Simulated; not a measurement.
**Molecular dynamics of C4H11B**

The run: molecular dynamics of C4H11B, SMILES BC(C)CC. Method and program: RKS PBE-d4/6-31G*.

The geometry comes from this level: PBE0-D4/def2-TZVP. Figures and captions count atoms from 1; the log counts them from 0 in places.

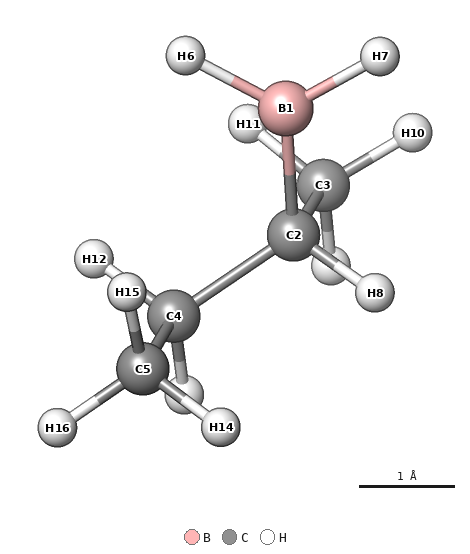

The structure as given in the input (ball-and-stick view, seen at a tilt; atoms are numbered from 1 in the order of the input). Bond lengths as drawn: B–C 1.55 Å, B–H 1.20 Å, C–C 1.52 to 1.55 Å and C–H 1.09 to 1.10 Å.

### The input
```yaml
crystal:
  periodic: [false, false, false]
  atoms:
    - {symbol: B, position_ang: [0.024451, -0.424047, -1.613549]}
    - {symbol: C, position_ang: [0.360999, 0.349910, -0.308789]}
    - {symbol: C, position_ang: [1.878951, 0.083596, -0.185867]}
    - {symbol: C, position_ang: [-0.379675, -0.105576, 0.941470]}
    - {symbol: C, position_ang: [-1.872508, 0.165737, 0.869595]}
    - {symbol: H, position_ang: [-0.336948, -1.568124, -1.560957]}
    - {symbol: H, position_ang: [0.222687, 0.064599, -2.689986]}
    - {symbol: H, position_ang: [0.233240, 1.431950, -0.436925]}
    - {symbol: H, position_ang: [2.265207, 0.571277, 0.713831]}
    - {symbol: H, position_ang: [2.440138, 0.468315, -1.040731]}
    - {symbol: H, position_ang: [2.094289, -0.985366, -0.091801]}
    - {symbol: H, position_ang: [-0.208479, -1.179211, 1.084201]}
    - {symbol: H, position_ang: [0.042207, 0.392076, 1.823556]}
    - {symbol: H, position_ang: [-2.072400, 1.232693, 0.734531]}
    - {symbol: H, position_ang: [-2.328622, -0.364383, 0.027559]}
    - {symbol: H, position_ang: [-2.386434, -0.156144, 1.778161]}
basis:
  gaussian: {orbitals: "6-31G*"}
hamiltonian: {xc: {name: PBE}, dispersion: d4}
md: {timestep: 2 fs, n_steps: 20, ensemble: nvt_langevin, temperature: 700, initial_velocities: maxwell_boltzmann, friction: 0.01, seed: 225}
```

Hardware: 4 threads of AMD EPYC, 15 GiB of memory available, shared host.

Launched with:
```bash
dft run in.yaml --threads 4 --pin off --events-out ev --progress --plain --max-ram 10444MiB
```

### Output
```
Functional definition: PBE
  name "PBE"
  cite "Perdew, Burke & Ernzerhof, Phys. Rev. Lett. 77, 3865 (1996) doi:10.1103/PhysRevLett.77.3865"
  parent pbe
  parameter kappa = 0.804
  parameter beta = 0.06672455060314922
  exchange = pbe_x(kappa = kappa, mu = beta*pi^2/3)
  correlation = pbe_c(beta = beta)
1301 factors; their error is unknown
mean field evaluation 1: about -4984.2446 eV, gradient 6.7e1 eV
mean field evaluation 2: about -4966.4489 eV, gradient 1.0e2 eV
mean field evaluation 4: about -4995.5623 eV, gradient 5.5e0 eV
mean field evaluation 8: about -4995.5424 eV, gradient 4.2e-1 eV
mean field evaluation 16: about -4995.5428 eV, gradient 6.2e-5 eV
mean field -4995.54281450 eV, -183.5828123323 hartree, gradient 1.3e-5 eV, S^2 0.000000; 0 other end points of the search recorded, 0 dependent functions left out
the calculation of the forces begins
reference -4995.54284114 eV, -183.5828133113 hartree; 20, 20 occupied and 77, 77 virtual orbitals, 1301 factors
md step     0: t =     0.00 fs  T =   656.2 K  F+E_penalty+E_count = -4995.83853149 eV  E_kin = 1.357230 eV  (28 SCF iters)
these checks for a lower state are left out or cut short: starts, cluster_reference, orbital_swaps, neighbouring_geometries, increment
1301 factors; their error is unknown
mean field -4994.79342872 eV, -183.5552729127 hartree, gradient 2.2e-5 eV, S^2 0.000000; 0 other end points of the search recorded, 0 dependent functions left out
[... from here on the field's lines of each further geometry are left out, up to the last ...]
md step     1: t =     2.00 fs  T =   378.8 K  F+E_penalty+E_count = -4995.08869104 eV  E_kin = 0.783425 eV  (28 SCF iters, 7 dispersion substeps)
md step     2: t =     4.00 fs  T =   314.7 K  F+E_penalty+E_count = -4995.10843878 eV  E_kin = 0.650859 eV  (28 SCF iters, 7 dispersion substeps)
md step     3: t =     6.00 fs  T =   329.5 K  F+E_penalty+E_count = -4995.03999192 eV  E_kin = 0.681511 eV  (28 SCF iters, 7 dispersion substeps)
md step     4: t =     8.00 fs  T =   239.5 K  F+E_penalty+E_count = -4994.76543938 eV  E_kin = 0.495382 eV  (29 SCF iters, 7 dispersion substeps)
md step     5: t =    10.00 fs  T =   368.4 K  F+E_penalty+E_count = -4995.22775139 eV  E_kin = 0.761906 eV  (29 SCF iters, 7 dispersion substeps)
md step     6: t =    12.00 fs  T =   346.3 K  F+E_penalty+E_count = -4995.18681206 eV  E_kin = 0.716230 eV  (28 SCF iters, 7 dispersion substeps)
md step     7: t =    14.00 fs  T =   360.5 K  F+E_penalty+E_count = -4995.16675683 eV  E_kin = 0.745571 eV  (28 SCF iters, 7 dispersion substeps)
md step     8: t =    16.00 fs  T =   351.0 K  F+E_penalty+E_count = -4995.12360210 eV  E_kin = 0.725955 eV  (28 SCF iters, 7 dispersion substeps)
md step     9: t =    18.00 fs  T =   340.3 K  F+E_penalty+E_count = -4995.05226989 eV  E_kin = 0.703716 eV  (30 SCF iters, 7 dispersion substeps)
md step    10: t =    20.00 fs  T =   289.5 K  F+E_penalty+E_count = -4995.06010609 eV  E_kin = 0.598726 eV  (29 SCF iters, 7 dispersion substeps)
md step    11: t =    22.00 fs  T =   361.6 K  F+E_penalty+E_count = -4995.23173397 eV  E_kin = 0.747863 eV  (28 SCF iters, 7 dispersion substeps)
md step    12: t =    24.00 fs  T =   337.8 K  F+E_penalty+E_count = -4995.10462502 eV  E_kin = 0.698607 eV  (28 SCF iters, 7 dispersion substeps)
md step    13: t =    26.00 fs  T =   341.6 K  F+E_penalty+E_count = -4995.15297545 eV  E_kin = 0.706479 eV  (28 SCF iters, 7 dispersion substeps)
md step    14: t =    28.00 fs  T =   262.9 K  F+E_penalty+E_count = -4995.02696889 eV  E_kin = 0.543660 eV  (28 SCF iters, 7 dispersion substeps)
md step    15: t =    30.00 fs  T =   302.4 K  F+E_penalty+E_count = -4995.01222399 eV  E_kin = 0.625420 eV  (29 SCF iters, 7 dispersion substeps)
md step    16: t =    32.00 fs  T =   381.6 K  F+E_penalty+E_count = -4995.18405745 eV  E_kin = 0.789293 eV  (28 SCF iters, 7 dispersion substeps)
md step    17: t =    34.00 fs  T =   435.8 K  F+E_penalty+E_count = -4995.18436477 eV  E_kin = 0.901243 eV  (28 SCF iters, 7 dispersion substeps)
md step    18: t =    36.00 fs  T =   441.4 K  F+E_penalty+E_count = -4995.29424481 eV  E_kin = 0.912905 eV  (28 SCF iters, 7 dispersion substeps)
md step    19: t =    38.00 fs  T =   373.4 K  F+E_penalty+E_count = -4995.08079186 eV  E_kin = 0.772235 eV  (47 SCF iters, 7 dispersion substeps)
the calculation of the forces begins
reference -4994.83187534 eV, -183.5566858003 hartree; 20, 20 occupied and 77, 77 virtual orbitals, 1301 factors
1301 factors; their error is unknown
mean field evaluation 192: about -4984.1075 eV, gradient 6.5e1 eV
mean field -4994.83184819 eV, -183.5566848023 hartree, gradient 8.4e-6 eV, S^2 0.000000; 1 other end points of the search recorded, 0 dependent functions left out
the calculation of the forces begins
reference -4994.83187534 eV, -183.5566858003 hartree; 20, 20 occupied and 77, 77 virtual orbitals, 1301 factors
md step    20: t =    40.00 fs  T =   360.3 K  F+E_penalty+E_count = -4995.12581579 eV  E_kin = 0.745189 eV  (48 SCF iters, 7 dispersion substeps)
```

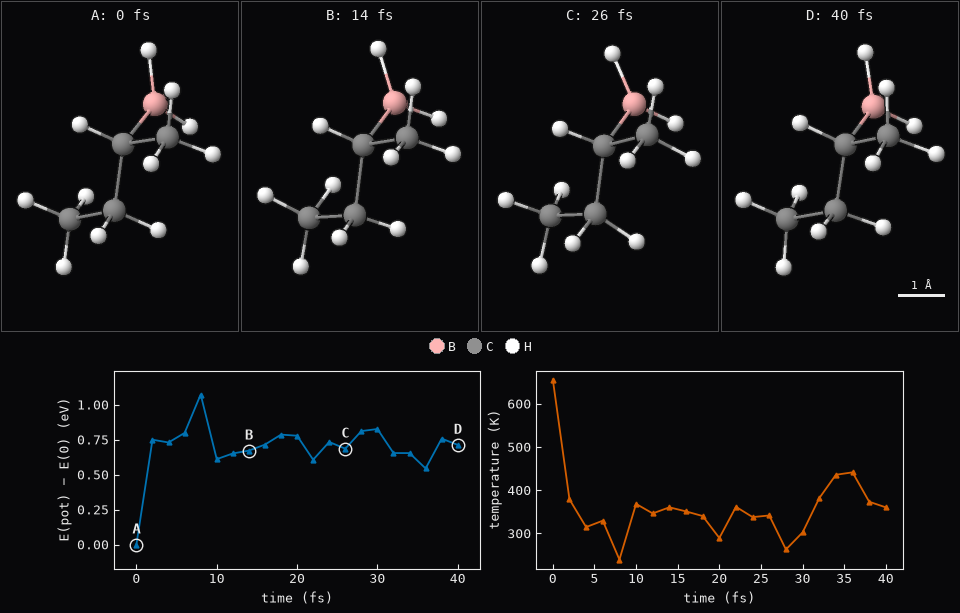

Frames of the molecular dynamics (ball-and-stick, seen at a tilt) above the curves, on which the letters mark them. The trajectory kept here has 21 frames over 40 fs. The temperature starts at 656 K, ranges from 240 to 656 K and averages 353 K over the second half. The potential energy ends 0.713 eV above its first value. After an unweighted best fit of the last frame on the first, the root-mean-square displacement is 0.11 Å, and H12 has moved furthest (0.19 Å).

```
Total energy: -4995.12584294 eV, -183.5674889102 hartree
Atom 0 at    -0.053061    -0.415543    -1.599607 Å, force     0.468603    -0.936226    -1.912586 eV/Å
Atom 1 at     0.352464     0.267673    -0.329143 Å, force    -0.464561     1.693856     0.812397 eV/Å
Atom 2 at     1.860891    -0.051709    -0.182824 Å, force     0.392611    -0.645797     1.900374 eV/Å
Atom 3 at    -0.495208    -0.127687     0.875214 Å, force     0.309905    -0.079681     0.686591 eV/Å
Atom 4 at    -2.020569     0.324650     0.765730 Å, force     2.159149     0.090313    -0.182353 eV/Å
Atom 5 at    -0.321045    -1.576471    -1.602064 Å, force    -0.411227    -0.470449     0.075126 eV/Å
Atom 6 at     0.124684     0.073370    -2.695952 Å, force    -0.199579     0.141115     0.066252 eV/Å
Atom 7 at     0.220103     1.376813    -0.520822 Å, force     0.408389    -0.449905     0.433463 eV/Å
Atom 8 at     2.356233     0.410141     0.784424 Å, force    -0.999460    -0.454743    -1.547228 eV/Å
Atom 9 at     2.323842     0.377909    -1.064912 Å, force     0.884383    -0.129719    -0.311118 eV/Å
Atom 10 at     2.060936    -1.185831    -0.062372 Å, force    -0.247313     1.400876    -0.515181 eV/Å
Atom 11 at    -0.449978    -1.302281     0.902800 Å, force     0.018043     1.823234     0.672367 eV/Å
Atom 12 at     0.082223     0.439443     1.750098 Å, force    -1.498517    -1.557568    -0.817718 eV/Å
Atom 13 at    -2.075545     1.417527     0.650580 Å, force     0.016942     0.190512     0.301521 eV/Å
Atom 14 at    -2.497413    -0.061058    -0.145559 Å, force    -0.128257    -0.510044     0.064289 eV/Å
Atom 15 at    -2.501948     0.007194     1.681969 Å, force    -0.709111    -0.105774     0.273804 eV/Å
Dipole moment:     0.034901     0.098878     0.132489 e Å
```

### Trajectory as extended XYZ (Å, eV, eV/Å), 6 of the 21 frames kept, from step=0 to step=20
```
16
Properties=species:S:1:pos:R:3:forces:R:3 step=0 time_fs=0.0 energy=-4995.83853 temperature=656.2
B     0.0245   -0.4240   -1.6135   -0.0272   0.0087  -0.0207
C     0.3610    0.3499   -0.3088   -0.1099  -0.0391  -0.0941
C     1.8790    0.0836   -0.1859   -0.0391  -0.0186  -0.0811
C    -0.3797   -0.1056    0.9415   -0.0146   0.0109   0.0015
C    -1.8725    0.1657    0.8696    0.0088  -0.0084   0.0187
H    -0.3369   -1.5681   -1.5610   -0.0580  -0.2302  -0.0001
H     0.2227    0.0646   -2.6900    0.0408   0.0865  -0.2218
H     0.2332    1.4320   -0.4369   -0.0291   0.3672  -0.0411
H     2.2652    0.5713    0.7138    0.1448   0.1667   0.3169
H     2.4401    0.4683   -1.0407    0.2147   0.1261  -0.2778
H     2.0943   -0.9854   -0.0918    0.0976  -0.3499   0.0401
H    -0.2085   -1.1792    1.0842    0.0552  -0.3612   0.0604
H     0.0422    0.3921    1.8236    0.1423   0.1585   0.3220
H    -2.0724    1.2327    0.7345   -0.0838   0.3594  -0.0474
H    -2.3286   -0.3644    0.0276   -0.1569  -0.1730  -0.2855
H    -2.3864   -0.1561    1.7782   -0.1856  -0.1037   0.3099
16
Properties=species:S:1:pos:R:3:forces:R:3 step=4 time_fs=8.0 energy=-4994.76544 temperature=239.5
B    -0.0067   -0.4081   -1.6387    0.3046  -1.6940  -0.0732
C     0.3515    0.3146   -0.2940    0.5963   1.1097  -0.2247
C     1.8854    0.0512   -0.1741   -0.9706  -2.0799   2.4097
C    -0.3550   -0.1041    0.9700   -0.2797  -0.9071   2.6980
C    -1.8799    0.2349    0.8543    2.2643   1.0281  -0.2273
H    -0.1560   -1.6421   -1.7646   -0.1667   0.6223   0.6045
H     0.1011    0.0471   -2.7340   -0.0007   0.7556  -0.1887
H     0.2671    1.4072   -0.5207   -0.1829  -0.1291   0.5261
H     2.3235    0.6265    0.7408   -0.5449  -1.1459  -1.3164
H     2.3222    0.3665   -1.0575    1.6367   0.9126  -2.0424
H     2.0213   -1.1249   -0.1363    0.2107   2.0494   0.4355
H    -0.0912   -1.2491    1.1336   -1.0985   1.5993  -0.4657
H     0.0190    0.3012    2.0080    0.0111   0.0344  -1.8461
H    -2.1195    1.3048    0.6338    0.4102  -0.4365   0.2802
H    -2.1319   -0.3274    0.0278   -1.1749  -1.2039  -2.7540
H    -2.5306   -0.1527    1.5703   -1.0150  -0.5149   2.1845
16
Properties=species:S:1:pos:R:3:forces:R:3 step=8 time_fs=16.0 energy=-4995.12360 temperature=351.0
B    -0.0348   -0.4375   -1.6813    0.2531   1.4527   0.0343
C     0.3587    0.3257   -0.3036   -0.5924  -0.9328   0.3374
C     1.8603    0.0283   -0.1953    1.7887  -1.0064   0.3330
C    -0.3984   -0.1345    1.0367    0.4796   0.3959  -1.5366
C    -1.8793    0.2259    0.8143   -0.8839  -0.1152  -0.4584
H    -0.1485   -1.6371   -1.6954   -0.0816  -0.0589  -0.0618
H    -0.0844    0.2482   -2.7615    0.0438  -0.8794   1.0829
H     0.2204    1.4174   -0.4018    0.0583   0.0607  -0.0178
H     2.3787    0.5880    0.6475   -0.6830  -0.5055  -0.3469
H     2.4394    0.3835   -1.0805   -0.2504  -0.2586  -0.0014
H     2.1266   -1.1159   -0.0563   -0.6175   1.8990  -0.2042
H    -0.3700   -1.2635    1.0325    0.5422   0.7679   0.7364
H     0.1309    0.4297    1.8973   -0.9058  -1.2148  -0.7270
H    -1.9728    1.3353    0.6421   -0.1527  -0.5997   0.2736
H    -2.1700   -0.2554   -0.2414    0.0303   0.6233   2.1761
H    -2.5857   -0.0885    1.6953    0.9714   0.3718  -1.6196
16
Properties=species:S:1:pos:R:3:forces:R:3 step=12 time_fs=24.0 energy=-4995.10462 temperature=337.8
B    -0.0515   -0.4326   -1.6701    0.0476   0.7930   1.3712
C     0.3352    0.2991   -0.3065    0.3288  -1.5314   0.6115
C     1.8771    0.0185   -0.2218   -0.2350   0.0223  -2.0442
C    -0.4448   -0.1550    1.0032   -0.1045   1.0869  -3.0043
C    -1.8730    0.2287    0.7610   -2.9679   0.4169   0.4820
H    -0.2015   -1.6233   -1.6348   -0.0343  -0.1426  -0.3180
H    -0.1161    0.2853   -2.6247    0.0333  -0.2730  -0.5213
H     0.2390    1.3698   -0.3462   -0.2533   0.9985  -0.2349
H     2.2441    0.4975    0.6451    0.8120   1.2571   1.1714
H     2.4915    0.3430   -1.1653   -0.9411  -0.5130   1.5033
H     2.0448   -1.0232    0.0078    0.2271  -0.9665  -0.3545
H    -0.3738   -1.1645    1.2504    0.4571  -2.4890   0.0377
H    -0.1430    0.3563    1.8765    0.8742   1.0903   1.2949
H    -1.8873    1.3470    0.7595   -0.3434  -0.3282  -0.4431
H    -2.4470   -0.1587   -0.2032    1.3551   0.5202   1.6056
H    -2.5478   -0.0250    1.6689    0.7444   0.0586  -1.1574
16
Properties=species:S:1:pos:R:3:forces:R:3 step=16 time_fs=32.0 energy=-4995.18406 temperature=381.6
B    -0.0372   -0.3921   -1.6148   -0.5961  -2.1034  -0.4601
C     0.3099    0.2575   -0.2906    1.6388   1.5665  -0.5653
C     1.8655    0.0005   -0.2062   -0.0686   0.9389  -0.8048
C    -0.4570   -0.1570    0.9083   -1.2231   0.1370   0.7713
C    -1.9311    0.2939    0.7679    1.7887  -0.0035   0.5859
H    -0.2785   -1.6300   -1.6315    0.1851   0.8749  -0.0537
H    -0.0544    0.1787   -2.6506    0.1284   0.3310  -0.5062
H     0.2397    1.3475   -0.4297   -0.2369   0.3396   0.2023
H     2.2903    0.5717    0.6302    0.0031  -0.1768   0.3190
H     2.5108    0.2720   -1.0922   -0.8487   0.0838   0.2642
H     1.9885   -1.0477   -0.1021    0.5640  -1.4884   0.6329
H    -0.2467   -1.1798    1.2448   -0.5190  -0.6454  -0.5608
H    -0.2217    0.3766    1.8071    1.1760   0.9114   0.8829
H    -1.9630    1.3773    0.7304   -0.0356   0.5998  -0.1901
H    -2.4488   -0.1058   -0.0360   -1.0037  -0.8842  -2.4260
H    -2.5082   -0.0096    1.5890   -0.9525  -0.4812   1.9086
16
Properties=species:S:1:pos:R:3:forces:R:3 step=20 time_fs=40.0 energy=-4995.12582 temperature=360.3
B    -0.0531   -0.4155   -1.5996    0.4686  -0.9362  -1.9126
C     0.3525    0.2677   -0.3291   -0.4646   1.6939   0.8124
C     1.8609   -0.0517   -0.1828    0.3926  -0.6458   1.9004
C    -0.4952   -0.1277    0.8752    0.3099  -0.0797   0.6866
C    -2.0206    0.3246    0.7657    2.1591   0.0903  -0.1824
H    -0.3210   -1.5765   -1.6021   -0.4112  -0.4704   0.0751
H     0.1247    0.0734   -2.6960   -0.1996   0.1411   0.0663
H     0.2201    1.3768   -0.5208    0.4084  -0.4499   0.4335
H     2.3562    0.4101    0.7844   -0.9995  -0.4547  -1.5472
H     2.3238    0.3779   -1.0649    0.8844  -0.1297  -0.3111
H     2.0609   -1.1858   -0.0624   -0.2473   1.4009  -0.5152
H    -0.4500   -1.3023    0.9028    0.0180   1.8232   0.6724
H     0.0822    0.4394    1.7501   -1.4985  -1.5576  -0.8177
H    -2.0755    1.4175    0.6506    0.0169   0.1905   0.3015
H    -2.4974   -0.0611   -0.1456   -0.1283  -0.5100   0.0643
H    -2.5019    0.0072    1.6820   -0.7091  -0.1058   0.2738
```

### Results in brief

```csv
quantity,value
outcome,finished
mean temperature over the second half,353 K
trajectory,"20 steps, 40 fs"
ensemble,nvt_langevin
temperature in the input,700 K
time step,2 fs
potential energy (last step),−4995.1258 eV
mean-field energy (last step),−4994.8319 eV
dispersion energy (last step),−0.2940 eV
SCF solution under orbital rotations (last step),stable
largest force (length of the vector) (last step),2.311 eV/Å
dipole moment (last step),0.81 D
wall time,20 s (CPU time 72 s)
peak memory,0.16 GiB
```

### Notes

So short a trajectory is not equilibrated. The logged temperature at the start can lie below the typed one, since it is counted over all degrees of freedom. The temperature stays far from the 700 K of the thermostat over the second half: the run isn't equilibrated.
